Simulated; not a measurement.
# Spin waves in NiF₂

NiF₂ in the orthorhombic space group Pnnm, a = 4.585 Å, b = 4.676 Å and c = 3.080 Å. Magnons computed with PBEsol with a Hubbard term (U − J = 6.0 eV on Ni, a chosen value on which the result depends), from exchange couplings between the atomic moments.

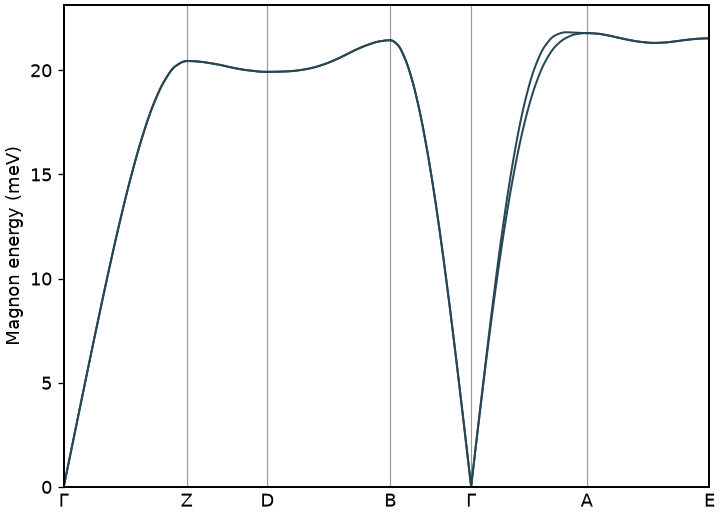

The order computed is antiferromagnetic, with moments of 1.73 μB on Ni. Of the magnetic orders that were compared for this material it has the lowest energy; the real crystal may still order differently. Two branches, one for each magnetic atom of the cell, reach up to 21.8 meV, between A and Γ, about 18 % of the way from A. From Γ towards Z the energy starts out roughly in proportion to the wavevector, as it should in an antiferromagnet. Spin–orbit coupling, which would open a small gap at Γ, is left out.

The structure is taken as given: this run doesn't tell whether it is the form that the compound takes at room conditions.

Run time: 6.5 min on 4 threads of Arm Neoverse V1, shared host (SCF, exchange couplings and bands, from a saved state, PBEsol+U, spin-polarised, NiF2, 6 atoms, k-mesh 6×6×8, cutoff 420 eV). The earlier runs whose files it reads are not counted.
